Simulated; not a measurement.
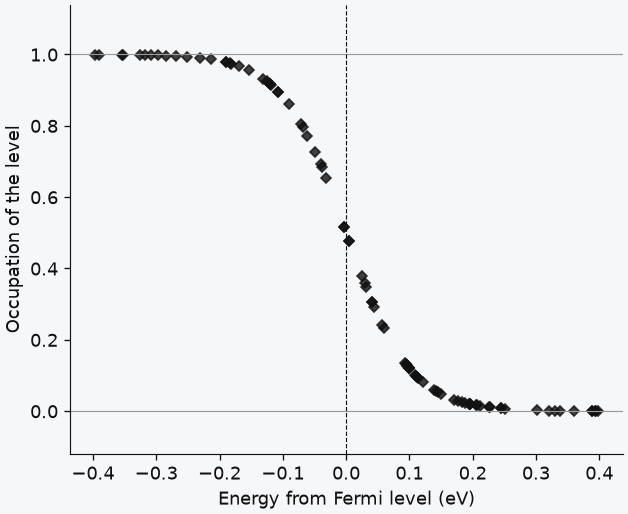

Occupations of the one-electron levels of the k mesh against their energy, from a run on Os, space group Fm-3m, 1 atom in the cell, with the program.

**Name the smearing function and its width.**

Fermi-Dirac smearing with a width of 0.05 eV. The occupations stay between 0 and 1 and have long exponential tails; the slope at the Fermi level is 1/(4 × width).

Run time: the run behind this took 3.8 s of wall time on one thread of Arm Neoverse N1. The host was shared, and the program was a development build.
